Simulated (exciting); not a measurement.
# The Nb L₃ absorption edge of NbAgO₃, electron and core hole interacting

NbAgO₃, cubic, space group Pm3̄m (No. 221), with a = 4.024 Å. The absorbing Nb atom has six O at 2.01 Å as nearest neighbours. The all-electron program exciting solved the Bethe–Salpeter equation for the Nb L₃ edge on LDA bands, with 29 empty bands on 4 × 4 × 4 k-points and a Lorentzian half width of 0.83 eV. The legend names which part of the interaction between the excited electron and the core hole is kept.

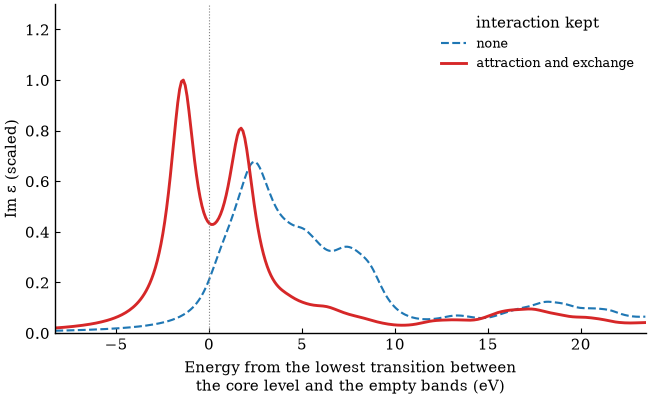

In the range drawn the curve without any interaction is highest at 2.4 eV, the one with the full interaction at −1.4 eV. Of the absorption drawn, the part below 3 eV rises from 34 to 72 %: the attraction between the electron and the hole moves weight down. The maximum at −1.4 eV lies under the onset: there the electron is bound to the core hole. On 64 k-points such energies aren't converged. Fine structure above the first lines is partly a ripple of the mesh. Whether NbAgO₃ takes this structure at room conditions isn't tested here.

Unless a measurement is named, the values are calculated.

Measured cost of this study's runs, whether or not they are used above (exciting, LDA, LAPW, NbAgO3, 5 atoms, k-mesh 4×4×4), on shared hosts:

| run | empty bands | hardware | runs | wall time |
| --- | --- | --- | --- | --- |
| SCF | – | 2 MPI ranks of Arm Neoverse V2 | 2 | 74 to 75 s each |
| core-level BSE | 29 | 2 MPI ranks of Arm Neoverse V2 | 1 | 36 min |
| independent-particle core spectrum, from stored matrix elements | 29 | 2 threads of Arm Neoverse V2 | 1 | 3 s |

Each time is that of one step. Some steps read the files of earlier runs, which need not all be listed here.
